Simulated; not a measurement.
**C2H5BS: Born-Oppenheimer dynamics**

What does C2H5BS do in its first 100 fs with a Langevin thermostat, with the temperature set to 500 K?

Program: an electronic-structure code, Gaussian basis. Level of theory: r2SCAN/6-31G*. These are calculated values, not measurements.

## Step 1: The relaxed structure

The structure was relaxed beforehand with PBE0-D4 in a triple-zeta def2 set.

SMILES `BSC=C`, 9 atoms, charge 0, spin multiplicity 1.

Atoms are counted from 1 here; the program's logs count them from 0.

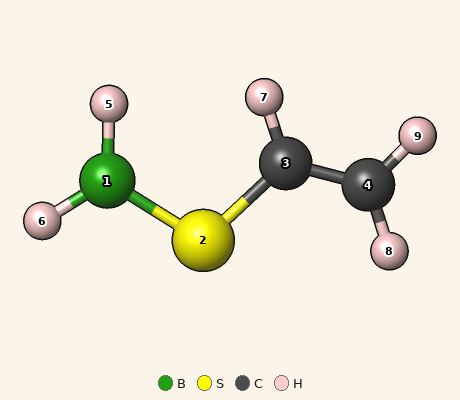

The geometry (boron green, sulfur yellow, carbon dark grey, hydrogen pink); atoms are numbered from 1 in the order of the file.

## Step 2: The run

File in.yaml:

```yaml
crystal:
  periodic: [false, false, false]
  atoms:
    - {symbol: B, position_ang: [-0.339413, 2.057655, 0.256846]}
    - {symbol: S, position_ang: [0.044920, 0.540832, 1.052578]}
    - {symbol: C, position_ang: [0.100569, -0.643867, -0.242244]}
    - {symbol: C, position_ang: [0.360663, -1.924410, -0.021064]}
    - {symbol: H, position_ang: [-0.499056, 2.103591, -0.924156]}
    - {symbol: H, position_ang: [-0.426984, 3.010962, 0.965545]}
    - {symbol: H, position_ang: [-0.092633, -0.253567, -1.235854]}
    - {symbol: H, position_ang: [0.552718, -2.308212, 0.974576]}
    - {symbol: H, position_ang: [0.387716, -2.629283, -0.843227]}
basis:
  gaussian: {orbitals: "6-31G*"}
hamiltonian: {xc: {name: r2SCAN}}
md: {timestep: 2 fs, n_steps: 50, ensemble: nvt_langevin, temperature: 500, initial_velocities: maxwell_boltzmann, friction: 0.01, seed: 816}
```

The run is started by

```
$ dft run in.yaml --threads 2 --pin off --events-out ev --progress --plain --max-ram 4352MiB
```

Output:

```text
Functional definition: r2SCAN
  name "r2SCAN"
  cite "Furness, Kaplan, Ning, Perdew & Sun, J. Phys. Chem. Lett. 11, 8208 (2020) doi:10.1021/acs.jpclett.0c02405"
  cite "Furness, Kaplan, Ning, Perdew & Sun, J. Phys. Chem. Lett. 11, 9248 (2020) doi:10.1021/acs.jpclett.0c03077"
  parent r2scan
  parameter k0 = 0.174
  parameter k1 = 0.065
  parameter a1 = 4.9479
  exchange = r2scan_x(k0 = k0, k1 = k1, a1 = a1)
  correlation = r2scan_c
905 factors; their error is unknown
mean field evaluation 1: about -13659.2140 eV, gradient 4.1e1 eV
mean field evaluation 2: about -13656.3742 eV, gradient 5.1e1 eV
mean field evaluation 4: about -13663.5322 eV, gradient 4.3e0 eV
mean field evaluation 8: about -13663.5898 eV, gradient 3.0e-1 eV
mean field evaluation 16: about -13663.5183 eV, gradient 3.0e-4 eV
mean field -13663.51829041 eV, -502.1250357072 hartree, gradient 1.2e-5 eV, S^2 0.000000; 0 other end points of the search recorded, 0 dependent functions left out
the calculation of the forces begins
reference -13663.51829756 eV, -502.1250359699 hartree; 19, 19 occupied and 55, 55 virtual orbitals, 905 factors
md step     0: t =     0.00 fs  T =   444.4 K  F+E_penalty+E_count = -13663.51829041 eV  E_kin = 0.517040 eV  (29 SCF iters)
these checks for a lower state are left out or cut short: starts, cluster_reference, orbital_swaps, neighbouring_geometries, increment
905 factors; their error is unknown
mean field -13663.42672274 eV, -502.1216706573 hartree, gradient 1.4e-5 eV, S^2 0.000000; 0 other end points of the search recorded, 0 dependent functions left out
the calculation of the forces begins
reference -13663.42672990 eV, -502.1216709206 hartree; 19, 19 occupied and 55, 55 virtual orbitals, 905 factors
md step     1: t =     2.00 fs  T =   372.5 K  F+E_penalty+E_count = -13663.42672274 eV  E_kin = 0.433370 eV  (32 SCF iters)
these checks for a lower state are left out or cut short: starts, cluster_reference, orbital_swaps, neighbouring_geometries, increment
905 factors; their error is unknown
mean field evaluation 32: about -13663.3550 eV, gradient 2.2e-5 eV
mean field -13663.35501188 eV, -502.1190353318 hartree, gradient 2.3e-5 eV, S^2 0.000000; 0 other end points of the search recorded, 0 dependent functions left out
the calculation of the forces begins
reference -13663.35501904 eV, -502.1190355951 hartree; 19, 19 occupied and 55, 55 virtual orbitals, 905 factors
md step     2: t =     4.00 fs  T =   295.8 K  F+E_penalty+E_count = -13663.35501188 eV  E_kin = 0.344066 eV  (30 SCF iters)
[... from here on, the SCF cycles and remarks between the steps are left out ...]
md step     3: t =     6.00 fs  T =   222.2 K  F+E_penalty+E_count = -13663.28485563 eV  E_kin = 0.258529 eV  (31 SCF iters)
md step     4: t =     8.00 fs  T =   155.4 K  F+E_penalty+E_count = -13663.23494667 eV  E_kin = 0.180789 eV  (31 SCF iters)
md step     5: t =    10.00 fs  T =   200.9 K  F+E_penalty+E_count = -13663.30633695 eV  E_kin = 0.233703 eV  (31 SCF iters)
md step     6: t =    12.00 fs  T =   238.7 K  F+E_penalty+E_count = -13663.39809079 eV  E_kin = 0.277721 eV  (31 SCF iters)
md step     7: t =    14.00 fs  T =   252.9 K  F+E_penalty+E_count = -13663.40876443 eV  E_kin = 0.294243 eV  (31 SCF iters)
md step     8: t =    16.00 fs  T =   263.8 K  F+E_penalty+E_count = -13663.45794293 eV  E_kin = 0.306860 eV  (32 SCF iters)
md step     9: t =    18.00 fs  T =   271.0 K  F+E_penalty+E_count = -13663.41978143 eV  E_kin = 0.315236 eV  (31 SCF iters)
md step    10: t =    20.00 fs  T =   216.0 K  F+E_penalty+E_count = -13663.35708508 eV  E_kin = 0.251251 eV  (32 SCF iters)
md step    11: t =    22.00 fs  T =   215.0 K  F+E_penalty+E_count = -13663.36243024 eV  E_kin = 0.250139 eV  (31 SCF iters)
md step    12: t =    24.00 fs  T =   223.1 K  F+E_penalty+E_count = -13663.31212431 eV  E_kin = 0.259559 eV  (31 SCF iters)
md step    13: t =    26.00 fs  T =   218.6 K  F+E_penalty+E_count = -13663.31801395 eV  E_kin = 0.254288 eV  (32 SCF iters)
md step    14: t =    28.00 fs  T =   228.6 K  F+E_penalty+E_count = -13663.33607173 eV  E_kin = 0.265920 eV  (32 SCF iters)
md step    15: t =    30.00 fs  T =   220.3 K  F+E_penalty+E_count = -13663.28921096 eV  E_kin = 0.256254 eV  (32 SCF iters)
md step    16: t =    32.00 fs  T =   204.2 K  F+E_penalty+E_count = -13663.30234944 eV  E_kin = 0.237599 eV  (32 SCF iters)
md step    17: t =    34.00 fs  T =   215.2 K  F+E_penalty+E_count = -13663.32937249 eV  E_kin = 0.250330 eV  (32 SCF iters)
md step    18: t =    36.00 fs  T =   241.5 K  F+E_penalty+E_count = -13663.33271025 eV  E_kin = 0.280907 eV  (50 SCF iters)
md step    19: t =    38.00 fs  T =   220.5 K  F+E_penalty+E_count = -13663.28112667 eV  E_kin = 0.256466 eV  (31 SCF iters)
md step    20: t =    40.00 fs  T =   269.1 K  F+E_penalty+E_count = -13663.35498352 eV  E_kin = 0.313070 eV  (32 SCF iters)
md step    21: t =    42.00 fs  T =   213.2 K  F+E_penalty+E_count = -13663.29199634 eV  E_kin = 0.248013 eV  (32 SCF iters)
md step    22: t =    44.00 fs  T =   202.0 K  F+E_penalty+E_count = -13663.28437493 eV  E_kin = 0.234962 eV  (32 SCF iters)
md step    23: t =    46.00 fs  T =   230.1 K  F+E_penalty+E_count = -13663.35336608 eV  E_kin = 0.267728 eV  (30 SCF iters)
md step    24: t =    48.00 fs  T =   177.5 K  F+E_penalty+E_count = -13663.25893608 eV  E_kin = 0.206462 eV  (32 SCF iters)
md step    25: t =    50.00 fs  T =   196.4 K  F+E_penalty+E_count = -13663.27661755 eV  E_kin = 0.228492 eV  (30 SCF iters)
md step    26: t =    52.00 fs  T =   226.1 K  F+E_penalty+E_count = -13663.28575763 eV  E_kin = 0.262982 eV  (32 SCF iters)
md step    27: t =    54.00 fs  T =   167.3 K  F+E_penalty+E_count = -13663.25017590 eV  E_kin = 0.194636 eV  (31 SCF iters)
md step    28: t =    56.00 fs  T =   211.8 K  F+E_penalty+E_count = -13663.32519717 eV  E_kin = 0.246352 eV  (32 SCF iters)
md step    29: t =    58.00 fs  T =   238.0 K  F+E_penalty+E_count = -13663.40221720 eV  E_kin = 0.276831 eV  (31 SCF iters)
md step    30: t =    60.00 fs  T =   244.1 K  F+E_penalty+E_count = -13663.39583299 eV  E_kin = 0.284020 eV  (31 SCF iters)
md step    31: t =    62.00 fs  T =   259.8 K  F+E_penalty+E_count = -13663.38811117 eV  E_kin = 0.302238 eV  (31 SCF iters)
md step    32: t =    64.00 fs  T =   241.8 K  F+E_penalty+E_count = -13663.30751474 eV  E_kin = 0.281292 eV  (31 SCF iters)
md step    33: t =    66.00 fs  T =   232.7 K  F+E_penalty+E_count = -13663.27877047 eV  E_kin = 0.270754 eV  (31 SCF iters)
md step    34: t =    68.00 fs  T =   251.6 K  F+E_penalty+E_count = -13663.25279143 eV  E_kin = 0.292734 eV  (32 SCF iters)
md step    35: t =    70.00 fs  T =   248.4 K  F+E_penalty+E_count = -13663.28007514 eV  E_kin = 0.289027 eV  (32 SCF iters)
md step    36: t =    72.00 fs  T =   238.6 K  F+E_penalty+E_count = -13663.26107883 eV  E_kin = 0.277591 eV  (31 SCF iters)
md step    37: t =    74.00 fs  T =   233.7 K  F+E_penalty+E_count = -13663.24642780 eV  E_kin = 0.271821 eV  (32 SCF iters)
md step    38: t =    76.00 fs  T =   346.5 K  F+E_penalty+E_count = -13663.32373615 eV  E_kin = 0.403141 eV  (31 SCF iters)
md step    39: t =    78.00 fs  T =   367.9 K  F+E_penalty+E_count = -13663.28708028 eV  E_kin = 0.427960 eV  (32 SCF iters)
md step    40: t =    80.00 fs  T =   449.9 K  F+E_penalty+E_count = -13663.35422902 eV  E_kin = 0.523329 eV  (30 SCF iters)
md step    41: t =    82.00 fs  T =   462.3 K  F+E_penalty+E_count = -13663.34296774 eV  E_kin = 0.537858 eV  (32 SCF iters)
md step    42: t =    84.00 fs  T =   415.5 K  F+E_penalty+E_count = -13663.24953150 eV  E_kin = 0.483386 eV  (31 SCF iters)
md step    43: t =    86.00 fs  T =   428.7 K  F+E_penalty+E_count = -13663.21111790 eV  E_kin = 0.498671 eV  (30 SCF iters)
md step    44: t =    88.00 fs  T =   429.1 K  F+E_penalty+E_count = -13663.21133559 eV  E_kin = 0.499159 eV  (30 SCF iters)
md step    45: t =    90.00 fs  T =   459.3 K  F+E_penalty+E_count = -13663.24455815 eV  E_kin = 0.534280 eV  (32 SCF iters)
md step    46: t =    92.00 fs  T =   449.3 K  F+E_penalty+E_count = -13663.23136031 eV  E_kin = 0.522647 eV  (32 SCF iters)
md step    47: t =    94.00 fs  T =   466.6 K  F+E_penalty+E_count = -13663.20066133 eV  E_kin = 0.542761 eV  (32 SCF iters)
md step    48: t =    96.00 fs  T =   500.6 K  F+E_penalty+E_count = -13663.20377956 eV  E_kin = 0.582346 eV  (31 SCF iters)
md step    49: t =    98.00 fs  T =   460.2 K  F+E_penalty+E_count = -13663.15505927 eV  E_kin = 0.535406 eV  (32 SCF iters)
these checks for a lower state are left out or cut short: starts, cluster_reference, orbital_swaps, neighbouring_geometries, increment
905 factors; their error is unknown
mean field -13663.22519919 eV, -502.1142648036 hartree, gradient 1.2e-5 eV, S^2 0.000000; 0 other end points of the search recorded, 0 dependent functions left out
the calculation of the forces begins
reference -13663.22520638 eV, -502.1142650678 hartree; 19, 19 occupied and 55, 55 virtual orbitals, 905 factors
905 factors; their error is unknown
mean field evaluation 416: about -13663.2252 eV, gradient 2.9e-4 eV
mean field -13663.22519919 eV, -502.1142648036 hartree, gradient 1.2e-5 eV, S^2 0.000000; 1 other end points of the search recorded, 0 dependent functions left out
the calculation of the forces begins
reference -13663.22520638 eV, -502.1142650678 hartree; 19, 19 occupied and 55, 55 virtual orbitals, 905 factors
md step    50: t =   100.00 fs  T =   570.4 K  F+E_penalty+E_count = -13663.22519919 eV  E_kin = 0.663558 eV  (50 SCF iters)
Total energy: -13663.22520638 eV, -502.1142650678 hartree
Atom 0 at    -0.645157     2.276861     0.133260 Å, force    -0.982931    -0.686065    -0.422565 eV/Å
Atom 1 at     0.103268     0.828636     0.852370 Å, force     1.088760     1.041785     1.314542 eV/Å
Atom 2 at    -0.368986    -0.501375    -0.109488 Å, force    -1.292642    -2.154405    -1.530069 eV/Å
Atom 3 at    -0.192703    -1.853673     0.024309 Å, force     0.427065     2.356963     0.769186 eV/Å
Atom 4 at    -1.502191     2.160540    -0.723888 Å, force     0.528424    -0.071715     0.102517 eV/Å
Atom 5 at    -0.445522     3.337421     0.599554 Å, force     0.363398     0.272721     0.320795 eV/Å
Atom 6 at    -0.983832    -0.133271    -0.947587 Å, force     0.220040    -0.484868     0.060804 eV/Å
Atom 7 at     0.347597    -2.365718     0.804213 Å, force     0.326123     0.282767     0.508099 eV/Å
Atom 8 at    -0.589374    -2.516215    -0.690867 Å, force    -0.678236    -0.557182    -1.123309 eV/Å
Dipole moment:    -0.067614    -0.199797    -0.142831 e Å
```

It took 82 s on 2 threads of AMD EPYC 7B13, shared host.

## Step 3: The trajectory

One row in 4; energies are counted from the first frame:

```tsv
time (fs)	T (K)	potential (meV)	B1–S2 (Å)
0.0	444	0.0	1.755
8.0	155	283.3	1.751
16.0	264	60.3	1.771
24.0	223	206.2	1.772
32.0	204	215.9	1.730
40.0	269	163.3	1.762
48.0	177	259.4	1.817
56.0	212	193.1	1.798
64.0	242	210.8	1.742
72.0	239	257.2	1.725
80.0	450	164.1	1.786
88.0	429	307.0	1.861
96.0	501	314.5	1.821
```

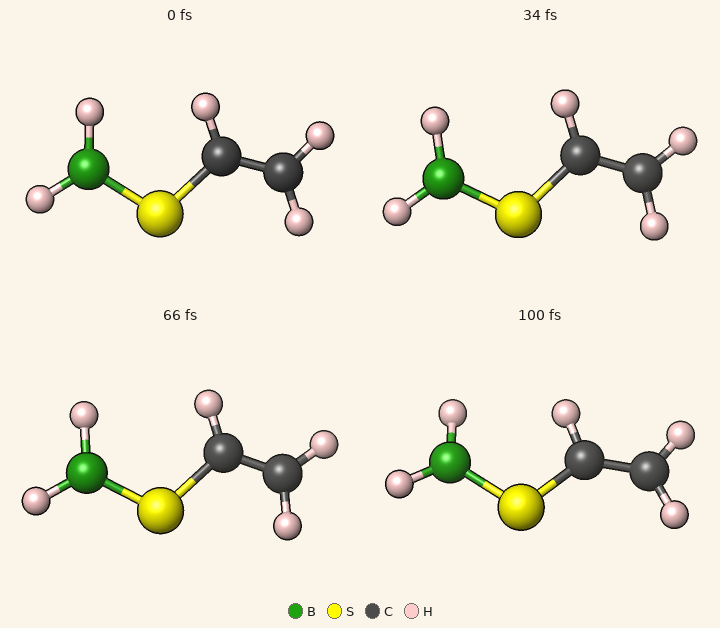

Four frames; sticks are those of the first frame.

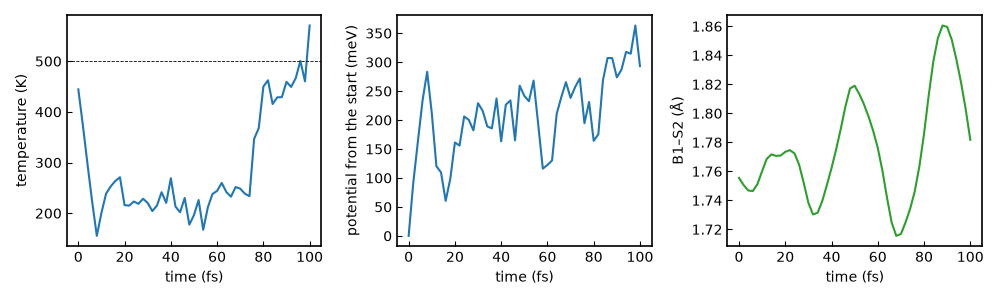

Temperature (the set value dashed), potential energy and the bond that swings most.

Positions (Å) and forces (eV/Å) at 100.0 fs:

```xyz
9

B    -0.645    2.277    0.133   -0.983   -0.686   -0.423
S     0.103    0.829    0.852    1.089    1.042    1.315
C    -0.369   -0.501   -0.109   -1.293   -2.154   -1.530
C    -0.193   -1.854    0.024    0.427    2.357    0.769
H    -1.502    2.161   -0.724    0.528   -0.072    0.103
H    -0.446    3.337    0.600    0.363    0.273    0.321
H    -0.984   -0.133   -0.948    0.220   -0.485    0.061
H     0.348   -2.366    0.804    0.326    0.283    0.508
H    -0.589   -2.516   -0.691   -0.678   -0.557   -1.123
```

## Step 4: Summary of results

```
                         quantity                          value
                           length             50 steps of 2.0 fs
temperature, first and last frame                     444, 570 K
         temperature, second half  mean 338 K, from 167 to 570 K
           swing of the potential                        363 meV
                   range of B1–S2               1.716 to 1.861 Å
```

**Reading.** From 444 K at the start the temperature swings between 155 and 570 K: with 9 atoms it has no steady value yet; starting near a minimum, about half of the kinetic energy flows into the potential. The first value differs from the one set because the log counts other degrees of freedom than the draw of velocities did. B1–S2 swings most, by 0.15 Å; no bond breaks. A run of 100 fs gives no averages.
